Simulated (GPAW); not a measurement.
# CdSe: plasmons and their dispersion

Wanted: the plasmon energy of CdSe and how it moves with q.

Program: GPAW 26.7.0. Level of theory: DFT, PBE, plane-wave PAW (GPAW data sets), scalar-relativistic, RPA, finite momentum transfer. Results are calculated unless marked as measured.

### 1. The structure

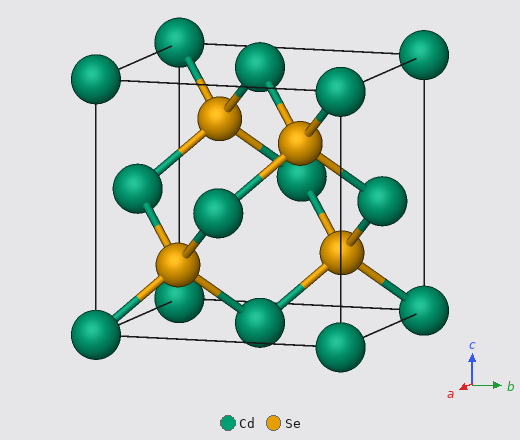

Start, viewed slightly off an axis; cadmium teal, selenium orange. This picture shows the conventional cell, with its axes. Bonds to atoms that aren't drawn are left out. Some periodic images of atoms are drawn too.

Structure file:

```
Cd Se
1.0
     0.00000    3.07027    3.07027
     3.07027    0.00000    3.07027
     3.07027    3.07027    0.00000
Cd Se
1 1
Direct
  0.00000 0.00000 0.00000
  0.25000 0.25000 0.25000
```

### 2. Ground state

The self-consistent density comes first; it also tells whether there is a gap, which decides the occupations and the need for a Drude term.

This step: DFT, PBE, plane-wave PAW (GPAW data sets), scalar-relativistic, ground state (GPAW 26.7.0).

gs.py

```python
from ase import Atoms
from ase.dft.bandgap import bandgap
from gpaw import GPAW, PW, FermiDirac

atoms = Atoms(['Cd', 'Se'],
              cell=[[0.000000000000, 3.070271198600, 3.070271198600],
                    [3.070271198600, 0.000000000000, 3.070271198600],
                    [3.070271198600, 3.070271198600, 0.000000000000]],
              scaled_positions=[[0.000000000000, 0.000000000000, 0.000000000000],
                                [0.250000000000, 0.250000000000, 0.250000000000]],
              pbc=[True, True, True])
atoms.calc = GPAW(mode=PW(500), xc='PBE', kpts={'size': (6, 6, 6), 'gamma': True},
                  occupations=FermiDirac(0.05), maxiter=150, txt='gs.txt')
print('energy (eV)', atoms.get_potential_energy())
print('Fermi level (eV)', atoms.calc.get_fermi_level())
print('valence electrons', atoms.calc.get_number_of_electrons())
print('gap (eV)', bandgap(atoms.calc, output=None)[0])
print('direct gap (eV)', bandgap(atoms.calc, direct=True, output=None)[0])
atoms.calc.write('gs.gpw')
```

Run with:

```
> OMP_NUM_THREADS=1 python gs.py
```

Numbers of over 12 decimals in the logs are rounded to 6 here.

Log:

```text
__  _  _
 | _ |_)|_||  |
 |__||  | ||/\| - 26.7.0

Versions:
  Python: 3.12.14
  ASE:    3.29.0
  Numpy:  2.5.5
  Scipy:  1.18.1
  Libxc:  7.0.0

Input parameters:
  mode=PW(ecut=500.0),
  kpts=MonkhorstPack(size=(6, 6, 6), gamma=True),
  maxiter=150,
  occupations=Occupations(name='fermi-dirac', width=0.05, fixmagmom=False),
  xc=XC(name='PBE')

Diagonalizing LCAO Hamiltonian
Converting LCAO to pw mode

            Se
[...]
|          1 |        -4.465 |     2.000 |
|          2 |        -4.465 |     2.000 |
[...]
|         11 |         9.246 |     0.000 |
|         12 |         9.246 |     0.000 |

Gap: 0.543 eV
Transition (v -> c):
  (s=0, k=0, n=8, [0.00, 0.00, 0.00]) -> (s=0, k=0, n=9, [0.00, 0.00, 0.00])
No difference between direct/indirect transitions

--- standard output ---
energy (eV) -5.676399
Fermi level (eV) 3.638437
valence electrons 18.0
gap (eV) 0.542976
direct gap (eV) 0.542976
[key lines of the parts left out:]
Converged in 8 steps
Free energy:      -5.676423
dipole moment: (-23.398415, -23.398415, -23.398415)  # |e|*Ang
```

Elapsed: 5.4 s, on 1 thread of Intel Xeon Platinum 8488C (Sapphire Rapids), shared host; peak memory 0.15 GiB.

Numbers from this step:

```
energy                 : -5.676 eV
Fermi energy           : 3.638 eV
gap on the k-mesh      : 0.5430 eV
direct gap on the mesh : 0.5430 eV
electrons              : 18
```

There is a gap, 0.54 eV on this mesh (points off the mesh can give less).

### 3. Bands for the response

The response needs many more empty bands than the density does.

This step: DFT, PBE, plane-wave PAW (GPAW data sets), scalar-relativistic, bands at fixed density (GPAW 26.7.0).

nscf.py

```python
from ase.dft.bandgap import bandgap
from gpaw import GPAW, FermiDirac

calc = GPAW('gs.gpw').fixed_density(kpts={'size': (10, 10, 10), 'gamma': True}, nbands=43, convergence={'bands': 37},
                                    occupations=FermiDirac(0.001), txt='nscf.txt')
print('gap (eV)', bandgap(calc, output=None)[0])
print('direct gap (eV)', bandgap(calc, direct=True, output=None)[0])
print('top band over the Fermi level (eV)', min(calc.get_eigenvalues(kpt=k)[36] for k in range(len(calc.get_ibz_k_points()))) - calc.get_fermi_level())
calc.write('full.gpw', mode='all')
```

Run with:

```
> OMP_NUM_THREADS=1 python nscf.py
```

Log:

```text
Diagonalizing LCAO Hamiltonian
Converting LCAO to pw mode
convergence criteria:
- Maximum integral of absolute [eigenst]ate change: 4e-08 eV^2 / valence electron
maximum number of iterations: 150

SCF iterations
|iter     |      energy | eigst |  dens |
|iter:   1||             | +3.62 |       |
|iter:   2||             | +2.15 |       |
|iter:   3||             | +1.16 |       |
[...]
|iter:  14||             | -6.60 |       |
|iter:  15||             | -7.10 |       |
|iter:  16||             | -7.61c|       |
SCF steps: 16
  __  _  _
 | _ |_)|_||  |
 |__||  | ||/\| - 26.7.0

Versions:
  Python: 3.12.14
  ASE:    3.29.0
  Numpy:  2.5.5
  Scipy:  1.18.1
  Libxc:  7.0.0

Input parameters:
  mode=PW(ecut=500.0),
  convergence={'bands': 37},
  gpts=array([24, 24, 24]),
  kpts=MonkhorstPack(size=(10, 10, 10), gamma=True),
  maxiter=150,
  nbands=43,
  occupations=Occupations(name='fermi-dirac', width=0.001, fixmagmom=False),
  parallel={},
  xc=XC(name='PBE')

--- standard output ---
gap (eV) 0.542976
direct gap (eV) 0.542976
top band over the Fermi level (eV) 30.907887
```

Run time: 62 s. Hardware: 1 thread; peak memory 0.21 GiB.

### 4. Loss at finite momentum

The inverse dielectric function at finite momentum is what electrons and inelastic X-rays measure.

This step: DFT, PBE, plane-wave PAW (GPAW data sets), scalar-relativistic, RPA, finite momentum transfer (GPAW 26.7.0).

eels.py

```python
import numpy as np
from gpaw.response.df import DielectricFunction

df = DielectricFunction('full.gpw', frequencies={'type': 'nonlinear', 'domega0': 0.03, 'omega2': 8},
                        ecut=50,
                        eta=0.15,
                        nbands=37,
                        txt='df.txt')
for i, q_c in enumerate([[0.1000000000, 0.0000000000, 0.0000000000], [0.2000000000, 0.0000000000, 0.0000000000], [0.3000000000, 0.0000000000, 0.0000000000], [0.4000000000, 0.0000000000, 0.0000000000]]):
    df.get_eels_spectrum(xc='RPA', q_c=np.array(q_c), filename=f'eels_{i}.csv')
```

Run with:

```
> OMP_NUM_THREADS=1 python eels.py
```

Log:

```text
Using integrator: PointIntegrator
NonLinearFrequencyDescriptor(from 0.000 to 46.548 eV, 456 points)
Nonperiodic BCs:  [False False False]
Using integrator: PointIntegrator
NonLinearFrequencyDescriptor(from 0.000 to 46.548 eV, 456 points)
Nonperiodic BCs:  [False False False]

Calculating chi0 body with:
    Ground state adapter containing:
    Number of spins: 1
    Number of kpoints: 1000
    Number of irreducible kpoints: 47
    Number of completely occupied states: 9
    Number of partially occupied states: 9

    Linear response parametrization:
    q_c: [0.1, 0.0, 0.0]
    Number of frequency points: 456
    Planewave cutoff: 50.0
    Number of bands: 37
    Number of planewaves: 58
    Broadening (eta): 0.15

Integrating chi0 body.

Symmetries of q_c:
    Direct symmetries (Uq -> q): 6
    Indirect symmetries (TUq -> q): 0
In total 6 allowed symmetries.

220 groups of equivalent kpoints. 78.0% reduction.

Integral kind: spectral function
```

It took 87 s on 1 thread; peak memory 0.3 GiB.

Read-outs, printed or worked out from the files:

```
centre of weight of the strongest loss peak in the window : 15.19 eV
```

The loss function −Im 1/ε(q,E) has structure finer than the step of the table below, so its rows give means over 2.5 eV, whole bins alone (the curve runs from 0 to 30.9 eV). Peaks (eV: height): q = 0.18 Å⁻¹ 12.75: 1.27, 15.25: 1.39, 17.17: 1.15, 21.08: 0.832; q = 0.35 Å⁻¹ 12.59: 1.13, 15.34: 1.23, 20.82: 0.845; q = 0.53 Å⁻¹ 12.10: 1.02, 17.72: 1.15; q = 0.71 Å⁻¹ 12.02: 0.807, 16.44: 1.09, 17.83: 1.18.

The momentum lies along (-0.58, 0.58, 0.58); shown as far as the bands summed reach, 31 eV; sum at mesh points, not converged in k. Table of loss function −Im 1/ε(q,E) by energy loss; means over each step:

| energy loss (eV) | q = 0.18 Å⁻¹ | q = 0.35 Å⁻¹ | q = 0.53 Å⁻¹ | q = 0.71 Å⁻¹ |
| --- | --- | --- | --- | --- |
| 2.5 | 0.0532 | 0.0338 | 0.0166 | 0.00852 |
| 5.0 | 0.137 | 0.126 | 0.108 | 0.0857 |
| 7.5 | 0.224 | 0.219 | 0.206 | 0.187 |
| 10.0 | 0.618 | 0.561 | 0.484 | 0.402 |
| 12.5 | 1.06 | 0.976 | 0.837 | 0.670 |
| 15.0 | 1.18 | 1.09 | 0.957 | 0.802 |
| 17.5 | 0.981 | 1.02 | 1.06 | 1.03 |
| 20.0 | 0.754 | 0.773 | 0.790 | 0.813 |
| 22.5 | 0.671 | 0.693 | 0.712 | 0.734 |
| 25.0 | 0.585 | 0.579 | 0.586 | 0.611 |
| 27.5 | 0.455 | 0.440 | 0.440 | 0.453 |

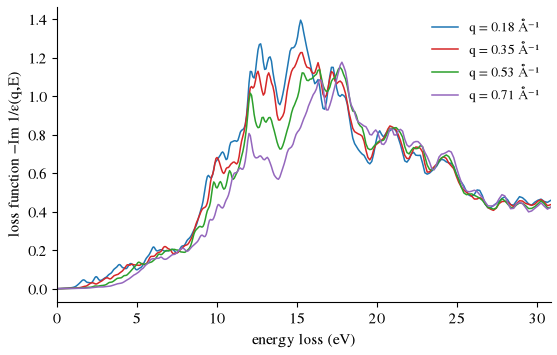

Loss function −Im 1/ε(q,E), plotted against energy loss.

### 5. Results

| Item | Value |
| --- | --- |
| centre of weight of the strongest loss peak in the window (loss at finite momentum, q = 0.18 per Å) | 15.2 eV |

**Reading.** At q = 0.18 Å⁻¹ the loss function has distinct maxima near 12.7 eV, 13.3 eV, 15.3 eV and 17.2 eV. Loss at finite momentum: the centre of weight of the main loss peak, taken over the points above half height, moves from 15.2 eV at q = 0.18 Å⁻¹ to 18.1 eV at 0.71 Å⁻¹. Heights and fine structure depend on the k-mesh and the broadening typed. The window ends at 31 eV, and stronger loss can lie above it. Excitons are missing, and the PBE gap shifts the onset of loss.

[Machine, clock and banner lines and Python warnings are left out of the logs.]

[Logs are printed without paths, hosts, clocks, repeated set-up lines and the standing remarks that a program may print on its own settings, such as how far it seeks lower states.]

[Hosts, paths, dates, database ids (printed as entryN), source tags and the programs' standing remarks are cut or masked in the printed files.]
